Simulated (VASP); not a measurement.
# FeNi3 (Awaruite): fixed spin moments, part 2 of 3

What does it cost to change the moment of FeNi3 (Awaruite)? The start is a cell from a database of measured crystal structures.

VASP 6.6.1, plane waves and PAW; the level of theory is named at each step.

Still holding for the runs below: The k-mesh is coarse for a metal.

So far: Set-up; Free moment.

### 3. Fixed spin moment, fixed moment 0

This step: r2SCAN, zero-moment start; plane waves and PAW (Ni, Fe) (VASP 6.6.1).

NUPDOWN fixes the difference of up and down electrons.

File INCAR:

```
SYSTEM = FeNi3
PREC = Accurate
ENCUT = 350
EDIFF = 1E-06
NELM = 150
ISMEAR = 1
SIGMA = 0.05
LREAL = .FALSE.
ALGO = Normal
METAGGA = R2SCAN
LASPH = .TRUE.
NBANDS = 33
ISPIN = 2
MAGMOM = 0 0 0 0
LMAXMIX = 4
LORBIT = 11
LWAVE = .FALSE.
LCHARG = .FALSE.
AMIX = 0.2
BMIX = 1E-04
AMIX_MAG = 0.8
BMIX_MAG = 1E-04
NUPDOWN = 0
```

File POSCAR:

```
FeNi3
1.0
    3.5450000000      0.0000000000      0.0000000000
    0.0000000000      3.5450000000      0.0000000000
    0.0000000000      0.0000000000      3.5450000000
Ni Fe
3 1
Direct
    0.5000000000      0.5000000000      0.0000000000
    0.5000000000      0.0000000000      0.5000000000
    0.0000000000      0.5000000000      0.5000000000
    0.0000000000      0.0000000000      0.0000000000
```

File KPOINTS:

```
Automatic mesh
0
Gamma
7 7 7
0 0 0
```

PAW data sets: Ni and Fe (PBE family, release 64).

The run is started by

```console
> mpirun -np 1 vasp_std
```

Output:

```text
[banner, memory and clock lines left out]
running    1 mpi-ranks, on    1 nodes
 distrk:  each k-point on    1 cores,    1 groups
 distr:  one band on    1 cores,    1 groups

 POSCAR found type information on POSCAR NiFe
 POSCAR found :  2 types and       4 ions
 [... a notice as in an earlier step ...]

 LDA part: xc-table for (None), standard interpolation
 POSCAR, INCAR and KPOINTS ok, starting setup
 FFT: planning ... GRIDC
 FFT: planning ... GRID_SOFT
 FFT: planning ... GRID
 WAVECAR not read
 entering main loop
       N       E                     dE             d eps       ncg     rms          rms(c)
DAV:   1     0.173910760916E+03    0.17391E+03   -0.13287E+04  2880   0.126E+03
DAV:   2    -0.456571851028E+02   -0.21957E+03   -0.20536E+03  2648   0.265E+02
DAV:   3    -0.589060297394E+02   -0.13249E+02   -0.12754E+02  2944   0.848E+01
DAV:   4    -0.590991968880E+02   -0.19317E+00   -0.19297E+00  2996   0.108E+01
DAV:   5    -0.591063418582E+02   -0.71450E-02   -0.71445E-02  3720   0.166E+00    0.218E+01
DAV:   6    -0.497115517654E+02    0.93948E+01   -0.22090E+01  3087   0.636E+01    0.189E+01
DAV:   7    -0.506652646194E+02   -0.95371E+00   -0.10807E+01  3139   0.744E+01    0.203E+01
DAV:   8    -0.485898430841E+02    0.20754E+01   -0.52778E+00  3988   0.206E+01    0.621E+00
DAV:   9    -0.485875094465E+02    0.23336E-02   -0.61442E-01  3928   0.101E+01    0.458E+00
DAV:  10    -0.485276829448E+02    0.59827E-01   -0.22517E-01  3719   0.770E+00    0.135E+00
DAV:  11    -0.485211006912E+02    0.65823E-02   -0.49199E-02  3852   0.385E+00    0.117E+00
DAV:  12    -0.485190910750E+02    0.20096E-02   -0.53646E-03  3220   0.107E+00    0.587E-01
DAV:  13    -0.485202650438E+02   -0.11740E-02   -0.55627E-03  3144   0.979E-01    0.193E-01
DAV:  14    -0.485201877487E+02    0.77295E-04   -0.58328E-04  3003   0.250E-01    0.127E-01
DAV:  15    -0.485208049285E+02   -0.61718E-03   -0.34871E-03  3620   0.343E-01    0.131E-01
DAV:  16    -0.485206648099E+02    0.14012E-03   -0.21667E-04  2670   0.119E-01    0.117E-01
DAV:  17    -0.485205941068E+02    0.70703E-04   -0.13343E-04  3209   0.904E-02    0.108E-01
DAV:  18    -0.485200218787E+02    0.57223E-03   -0.36514E-03  3376   0.403E-01    0.778E-02
DAV:  19    -0.485206486336E+02   -0.62675E-03   -0.35657E-03  3521   0.445E-01    0.913E-02
DAV:  20    -0.485210513016E+02   -0.40267E-03   -0.13986E-03  3541   0.314E-01    0.118E-01
DAV:  21    -0.485210329331E+02    0.18369E-04   -0.13510E-04  3213   0.108E-01    0.121E-01
DAV:  22    -0.485204796539E+02    0.55328E-03   -0.22434E-03  3552   0.321E-01    0.103E-01
DAV:  23    -0.485205473333E+02   -0.67679E-04   -0.41063E-04  3879   0.213E-01    0.835E-02
DAV:  24    -0.485206029685E+02   -0.55635E-04   -0.66570E-05  3741   0.951E-02    0.782E-02
DAV:  25    -0.485205126401E+02    0.90328E-04   -0.55821E-04  3926   0.350E-01    0.580E-02
DAV:  26    -0.485205168134E+02   -0.41733E-05   -0.13465E-04  4451   0.179E-01    0.435E-02
DAV:  27    -0.485205163567E+02    0.45671E-06   -0.10032E-04  3695   0.580E-02    0.277E-02
DAV:  28    -0.485205159013E+02    0.45537E-06   -0.19094E-05  3331   0.705E-02    0.125E-02
DAV:  29    -0.485205172011E+02   -0.12998E-05   -0.24696E-05  3542   0.678E-02    0.100E-02
DAV:  30    -0.485205167056E+02    0.49542E-06   -0.14648E-05  3135   0.590E-02    0.560E-03
DAV:  31    -0.485205184008E+02   -0.16951E-05   -0.39097E-05  3589   0.105E-01    0.739E-03
DAV:  32    -0.485205184959E+02   -0.95177E-07   -0.65779E-06  2577   0.153E-02
   1 F= -.48520518E+02 E0= -.48520959E+02  d E =0.132228E-02  mag=    -0.0000
```

Elapsed: 1.9 min, on 1 MPI rank of Intel Xeon 6975P-C (Granite Rapids), shared host; peak memory 0.16 GiB.

OUTCAR, selected parts (step 3):

```text
The static configuration has the point symmetry O_h .

 Found     20 irreducible k-points:

   NELECT =      38.0000    total number of electrons

 E-fermi :   8.0316

 spin component 1
 k-point     1 :       0.0000    0.0000    0.0000
  band No.  band energies     occupation
    ...
     12       7.1804      1.00000
     13       7.6665      1.00000
     14       7.9889      1.00921
     15       7.9889      1.00921
     16       7.9889      1.00921
     17       8.3098     -0.00000
     18       8.3098     -0.00000
     19       8.7678     -0.00000
     20       8.7678     -0.00000
     21       8.7678     -0.00000
    ...

 k-point     2 :       0.1429    0.0000    0.0000
  band No.  band energies     occupation
    ...
     12       7.2102      1.00000
     13       7.5604      1.00000
     14       7.5604      1.00000
     15       7.5752      1.00000
     16       7.9894      1.00756
     17       8.1772     -0.00018
     18       8.2356     -0.00000
     19       8.4006     -0.00000
     20       8.4006     -0.00000
     21       8.7649     -0.00000
    ...

 k-point     3 :       0.2857    0.0000    0.0000
  band No.  band energies     occupation
    ...
     15       7.3299      1.00000
     16       7.4925      1.00000
     17       7.9435      1.01456
     18       7.9435      1.01456
     19       7.9899      1.00556
     20       8.0736      0.00850
     21       8.1220     -0.01544
     22       8.7583     -0.00000
     23      13.2883      0.00000
     24      13.2883      0.00000
    ...

 k-point     4 :       0.4286    0.0000    0.0000
  band No.  band energies     occupation
    ...
     17       7.5194      1.00000
     18       7.5194      1.00000
     19       7.7432      1.00000
     20       7.9414      1.01299
     21       7.9903      1.00401
     22       8.7534     -0.00000
     23      15.2791      0.00000
     24      15.2791      0.00000
     25      17.4810      0.00000
     26      17.4810      0.00000
    ...

  Total       -4.5274861     -4.5274861     -4.5274861      0.0000000      0.0000000      0.0000000
  in kB     -162.8242135   -162.8242135   -162.8242135      0.0000000      0.0000000      0.0000000
  external PRESSURE =    -162.8242135 kB  Pullay stress =       0.0000000 kB

  FREE ENERGIE OF THE ION-ELECTRON SYSTEM (eV)
  ---------------------------------------------------
  free  energy   TOTEN  =       -48.5205184959 eV

  energy  without entropy=      -48.5218407718  energy(sigma->0) =      -48.52095925

 total charge
# of ion       s       p       d       tot
------------------------------------------
    1        0.511   0.518   8.310   9.339
    2        0.511   0.518   8.310   9.339
    3        0.511   0.518   8.310   9.339
    4        0.461   0.477   6.247   7.185
--------------------------------------------------
tot          1.994   2.031  31.178  35.202

 magnetization (x)
# of ion       s       p       d       tot
------------------------------------------
    1        0.000   0.000   0.002   0.002
    2        0.000   0.000   0.002   0.002
    3        0.000   0.000   0.002   0.002
    4       -0.000  -0.000  -0.006  -0.006
--------------------------------------------------
tot          0.000   0.000  -0.000   0.000

[... 9 parts as in an earlier step ...]

[... 9 further parts left out ...]
```

This run allows spin, but its moments start at zero, where symmetry between the spins tends to hold them, although Ni and Fe can carry a moment.

This step gave:

```yaml
electronic_steps: 32
free_energy_toten: -48.52 eV
energy_at_zero_smearing: -48.52 eV
```

Spin moment in the PAW sphere by atom:

| atom | spin moment in the PAW sphere (μB) |
| --- | --- |
| Ni1 | 0.0020 |
| Ni2 | 0.0020 |
| Ni3 | 0.0020 |
| Fe4 | -0.0060 |

Energy at zero smearing: -48.52096 eV.

### 4. Fixed spin moment, fixed moment 1.09

This step: r2SCAN, spin-polarised, total moment fixed; plane waves and PAW (Ni, Fe) (VASP 6.6.1).

INCAR, as its differences from that of step 3:

```diff
@@ -13,3 +13,3 @@
 ISPIN = 2
-MAGMOM = 0 0 0 0
+MAGMOM = 0.18 0.18 0.18 0.55
 LMAXMIX = 4
@@ -22,2 +22,2 @@
 BMIX_MAG = 1E-04
-NUPDOWN = 0
+NUPDOWN = 1.09
```

POSCAR is that of step 3.

KPOINTS is that of step 3.

The run is started by

```console
> mpirun -np 1 vasp_std
```

Output:

```text
[... set-up lines as in an earlier step ...]
 entering main loop
       N       E                     dE             d eps       ncg     rms          rms(c)
DAV:   1     0.174164378512E+03    0.17416E+03   -0.13067E+04  2880   0.124E+03
DAV:   2    -0.456580103570E+02   -0.21982E+03   -0.20545E+03  2648   0.265E+02
DAV:   3    -0.589494201597E+02   -0.13291E+02   -0.12759E+02  2952   0.848E+01
DAV:   4    -0.591430376632E+02   -0.19362E+00   -0.19342E+00  2981   0.108E+01
DAV:   5    -0.591501983744E+02   -0.71607E-02   -0.71601E-02  3744   0.166E+00    0.219E+01
DAV:   6    -0.499195654973E+02    0.92306E+01   -0.22829E+01  3079   0.643E+01    0.197E+01
DAV:   7    -0.506547683022E+02   -0.73520E+00   -0.12442E+01  3127   0.745E+01    0.197E+01
DAV:   8    -0.487759547269E+02    0.18788E+01   -0.45773E+00  3932   0.206E+01    0.710E+00
DAV:   9    -0.489129976937E+02   -0.13704E+00   -0.87411E-01  3966   0.102E+01    0.501E+00
DAV:  10    -0.491155745450E+02   -0.20258E+00   -0.37317E-01  3850   0.575E+00    0.399E+00
DAV:  11    -0.492475151296E+02   -0.13194E+00   -0.41874E-01  3984   0.903E+00    0.307E+00
DAV:  12    -0.492808393019E+02   -0.33324E-01   -0.96349E-02  3676   0.479E+00    0.259E+00
DAV:  13    -0.492735342678E+02    0.73050E-02   -0.29280E-02  4303   0.276E+00    0.194E+00
DAV:  14    -0.492937690526E+02   -0.20235E-01   -0.41330E-02  4286   0.280E+00    0.833E-01
DAV:  15    -0.492962199084E+02   -0.24509E-02   -0.87447E-03  4253   0.101E+00    0.490E-01
DAV:  16    -0.492964125107E+02   -0.19260E-03   -0.54556E-03  4115   0.939E-01    0.130E-01
DAV:  17    -0.492968360152E+02   -0.42350E-03   -0.11295E-03  3269   0.449E-01    0.131E-01
DAV:  18    -0.492968063801E+02    0.29635E-04   -0.28956E-04  3659   0.265E-01    0.444E-02
DAV:  19    -0.492968346329E+02   -0.28253E-04   -0.83802E-05  3942   0.114E-01    0.366E-02
DAV:  20    -0.492968340721E+02    0.56083E-06   -0.37158E-05  3349   0.861E-02    0.107E-02
DAV:  21    -0.492968403676E+02   -0.62955E-05   -0.23379E-05  2823   0.569E-02    0.112E-02
DAV:  22    -0.492968402773E+02    0.90215E-07   -0.11733E-06  1565   0.133E-02
   1 F= -.49296840E+02 E0= -.49297330E+02  d E =0.146969E-02  mag=     1.0900
```

Wall time 79 s (1 MPI rank); peak memory 0.16 GiB.

Parts of OUTCAR (step 4):

```text
The static configuration has the point symmetry O_h .

 Found     20 irreducible k-points:

   NELECT =      38.0000    total number of electrons

 E-fermi :   8.6521

 spin component 1
 k-point     1 :       0.0000    0.0000    0.0000
  band No.  band energies     occupation
    ...
     11       6.8814      1.00000
     12       6.8814      1.00000
     13       7.6801      1.00000
     14       7.6801      1.00000
     15       7.8736      1.00000
     16       8.2713     -0.00000
     17       8.2713     -0.00000
     18       8.2713     -0.00000
     19       8.5763     -0.00000
     20       8.5763     -0.00000
    ...

 k-point     2 :       0.1429    0.0000    0.0000
  band No.  band energies     occupation
    ...
     13       7.5590      1.00000
     14       7.6245      1.00000
     15       7.7241      1.00000
     16       7.7241      1.00000
     17       7.7909      1.00000
     18       8.2718     -0.00000
     19       8.3235     -0.00000
     20       8.3235     -0.00000
     21       8.5768     -0.00000
     22       9.4834      0.00000
    ...

 k-point     3 :       0.2857    0.0000    0.0000
  band No.  band energies     occupation
    ...
     16       7.4201      1.00000
     17       7.5832      1.00000
     18       7.6394      1.00000
     19       7.9332      1.00148
     20       7.9332      1.00148
     21       8.2723     -0.00000
     22       8.5774     -0.00000
     23      13.2739      0.00000
     24      13.2739      0.00000
     25      17.9640      0.00000
    ...

 k-point     4 :       0.4286    0.0000    0.0000
  band No.  band energies     occupation
    ...
     16       7.0729      1.00000
     17       7.1854      1.00000
     18       7.4615      1.00000
     19       7.4615      1.00000
     20       7.5293      1.00000
     21       8.2727     -0.00000
     22       8.5778     -0.00000
     23      15.2649      0.00000
     24      15.2650      0.00000
     25      17.4639      0.00000
    ...

  Total       -2.0849258     -2.0849258     -2.0849258      0.0000000     -0.0000000      0.0000000
  in kB      -74.9812136    -74.9812136    -74.9812136      0.0000000     -0.0000000      0.0000000
  external PRESSURE =     -74.9812136 kB  Pullay stress =       0.0000000 kB

  FREE ENERGIE OF THE ION-ELECTRON SYSTEM (eV)
  ---------------------------------------------------
  free  energy   TOTEN  =       -49.2968402773 eV

  energy  without entropy=      -49.2983099711  energy(sigma->0) =      -49.29733018

 total charge
# of ion       s       p       d       tot
------------------------------------------
    1        0.518   0.529   8.307   9.354
    2        0.518   0.529   8.307   9.354
    3        0.518   0.529   8.307   9.354
    4        0.467   0.503   6.172   7.143
--------------------------------------------------
tot          2.020   2.091  31.094  35.205

 magnetization (x)
# of ion       s       p       d       tot
------------------------------------------
    1       -0.008  -0.022  -0.380  -0.411
    2       -0.008  -0.022  -0.380  -0.411
    3       -0.008  -0.022  -0.380  -0.411
    4        0.025   0.029   2.261   2.315
--------------------------------------------------
tot          0.000  -0.038   1.121   1.083

[... 9 parts as in an earlier step ...]

[... 9 further parts left out ...]
```

Numbers from this step:

```
electronic steps                                  : 22
free energy (TOTEN)                               : -49.30 eV
energy at zero smearing                           : -49.30 eV
moment of the cell, from the last line of the log : 1.09 μB
```

Spin moment in the PAW sphere by atom:

| atom | spin moment in the PAW sphere (μB) |
| --- | --- |
| Ni1 | -0.41 |
| Ni2 | -0.41 |
| Ni3 | -0.41 |
| Fe4 | 2.31 |

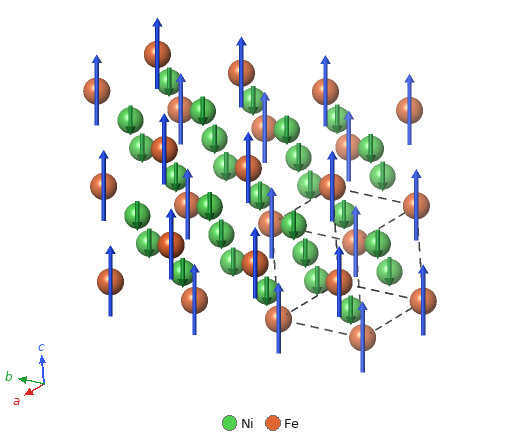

Spin moment in the PAW sphere as arrows, the longest 2.31 μB. Up and down stand for the sign. Arrows give size and sign along the axis of quantisation, drawn up and down the page. Each arrow also spans its atom, so small moments look longer than they are. The two directions have two colours. 1×3×2 cells are drawn. Some periodic images of atoms are drawn too.

Energy at zero smearing: -49.29733 eV.

### 5. Fixed spin moment, fixed moment 2.18

INCAR, as its differences from that of step 4:

```diff
@@ -13,3 +13,3 @@
 ISPIN = 2
-MAGMOM = 0.18 0.18 0.18 0.55
+MAGMOM = 0.36 0.36 0.36 1.09
 LMAXMIX = 4
@@ -22,2 +22,2 @@
 BMIX_MAG = 1E-04
-NUPDOWN = 1.09
+NUPDOWN = 2.18
```

POSCAR is that of step 4.

KPOINTS is that of step 4.

The run is started by

```console
> mpirun -np 1 vasp_std
```

Output:

```text
[... set-up lines as in an earlier step ...]
 entering main loop
       N       E                     dE             d eps       ncg     rms          rms(c)
DAV:   1     0.174679274562E+03    0.17468E+03   -0.13098E+04  2880   0.124E+03
DAV:   2    -0.457528845712E+02   -0.22043E+03   -0.20575E+03  2648   0.265E+02
DAV:   3    -0.590870855300E+02   -0.13334E+02   -0.12815E+02  2953   0.852E+01
DAV:   4    -0.592807202202E+02   -0.19363E+00   -0.19343E+00  2980   0.108E+01
[...]
DAV:  19    -0.497180762933E+02    0.18051E-04   -0.43279E-05  3434   0.186E-01    0.305E-02
DAV:  20    -0.497180741426E+02    0.21507E-05   -0.86011E-06  3601   0.422E-02    0.161E-02
DAV:  21    -0.497180740600E+02    0.82539E-07   -0.25142E-06  2187   0.324E-02
   1 F= -.49718074E+02 E0= -.49718360E+02  d E =0.856364E-03  mag=     2.1800
```

It took 75 s on 1 MPI rank; peak memory 0.17 GiB.

Parts of OUTCAR (step 5):

```text
  Total       -1.7737369     -1.7737369     -1.7737369      0.0000000     -0.0000000      0.0000000
  in kB      -63.7897758    -63.7897758    -63.7897758      0.0000000     -0.0000000      0.0000000
  external PRESSURE =     -63.7897758 kB  Pullay stress =       0.0000000 kB

  FREE ENERGIE OF THE ION-ELECTRON SYSTEM (eV)
  ---------------------------------------------------
  free  energy   TOTEN  =       -49.7180740600 eV

  energy  without entropy=      -49.7189304242  energy(sigma->0) =      -49.71835951

 magnetization (x)
# of ion       s       p       d       tot
------------------------------------------
    1       -0.014  -0.043  -0.177  -0.234
    2       -0.014  -0.043  -0.177  -0.234
    3       -0.014  -0.043  -0.177  -0.234
    4        0.023   0.017   2.876   2.917
--------------------------------------------------
tot         -0.020  -0.111   2.346   2.215

[... 3 parts as in an earlier step ...]

[... 1 further part left out ...]
[key lines of the parts left out:]
E-fermi :   8.8104
```

Spin moment in the PAW sphere by atom:

| atom | spin moment in the PAW sphere (μB) |
| --- | --- |
| Ni1 | -0.23 |
| Ni2 | -0.23 |
| Ni3 | -0.23 |
| Fe4 | 2.92 |

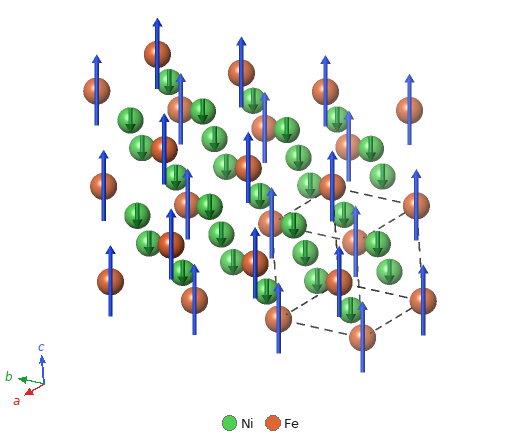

Spin moment in the PAW sphere as arrows, the longest 2.92 μB. Up and down stand for the sign. Arrows give size and sign along the axis of quantisation, drawn up and down the page. Each arrow also spans its atom, so small moments look longer than they are. The two directions have two colours. 1×3×2 cells are drawn. Some periodic images of atoms are drawn too.

Energy at zero smearing: -49.71836 eV.

### 6. Fixed spin moment, fixed moment 3.27

INCAR, as its differences from that of step 5:

```diff
@@ -13,3 +13,3 @@
 ISPIN = 2
-MAGMOM = 0.36 0.36 0.36 1.09
+MAGMOM = 0.55 0.55 0.55 1.64
 LMAXMIX = 4
@@ -22,2 +22,2 @@
 BMIX_MAG = 1E-04
-NUPDOWN = 2.18
+NUPDOWN = 3.27
```

POSCAR is that of step 5.

KPOINTS is that of step 5.

The run is started by

```console
> mpirun -np 1 vasp_std
```

Output:

```text
[... set-up lines as in an earlier step ...]
 entering main loop
       N       E                     dE             d eps       ncg     rms          rms(c)
DAV:   1     0.175449696516E+03    0.17545E+03   -0.13102E+04  2880   0.124E+03
DAV:   2    -0.458616566992E+02   -0.22131E+03   -0.20611E+03  2648   0.266E+02
DAV:   3    -0.593163540465E+02   -0.13455E+02   -0.12940E+02  2944   0.857E+01
DAV:   4    -0.595112898768E+02   -0.19494E+00   -0.19474E+00  3003   0.109E+01
[...]
DAV:  20    -0.501118725918E+02   -0.62023E-05   -0.11176E-05  2930   0.519E-02    0.213E-02
DAV:  21    -0.501118763537E+02   -0.37620E-05   -0.49494E-06  2367   0.455E-02    0.265E-02
DAV:  22    -0.501118767945E+02   -0.44081E-06   -0.67577E-06  2561   0.469E-02
   1 F= -.50111877E+02 E0= -.50112255E+02  d E =0.113398E-02  mag=     3.2700
```

Elapsed: 77 s, on 1 MPI rank; peak memory 0.17 GiB.

OUTCAR, selected parts (step 6):

```text
  Total       -2.0569152     -2.0569152     -2.0569152     -0.0000000      0.0000000     -0.0000000
  in kB      -73.9738550    -73.9738550    -73.9738550     -0.0000000      0.0000000     -0.0000000
  external PRESSURE =     -73.9738550 kB  Pullay stress =       0.0000000 kB

  FREE ENERGIE OF THE ION-ELECTRON SYSTEM (eV)
  ---------------------------------------------------
  free  energy   TOTEN  =       -50.1118767945 eV

  energy  without entropy=      -50.1130107731  energy(sigma->0) =      -50.11225479

 magnetization (x)
# of ion       s       p       d       tot
------------------------------------------
    1       -0.021  -0.058   0.165   0.086
    2       -0.021  -0.058   0.165   0.086
    3       -0.021  -0.058   0.165   0.086
    4        0.021   0.003   3.063   3.088
--------------------------------------------------
tot         -0.041  -0.170   3.557   3.347

[... 3 parts as in an earlier step ...]

[... 1 further part left out ...]
[key lines of the parts left out:]
E-fermi :   8.7163
```

Energy at zero smearing: -50.11225 eV.

The run ends at a pressure of -7.40 GPa.

[end of part 2 of 3]

[Lines on the potential files, build, host, timing and source positions are cut from VASP's logs without a mark.]

[Logs are printed without paths, hosts, clocks, repeated set-up lines and the standing remarks that a program may print on its own settings, such as how far it seeks lower states.]

[Hosts, paths, dates, database ids (printed as entryN), source tags and the programs' standing remarks are cut or masked in the printed files.]

[Runs that stopped without an error message from VASP are left out.]

[In band tables of VASP the shares of atoms and orbitals are scaled to a sum of 1 inside the atoms' spheres.]
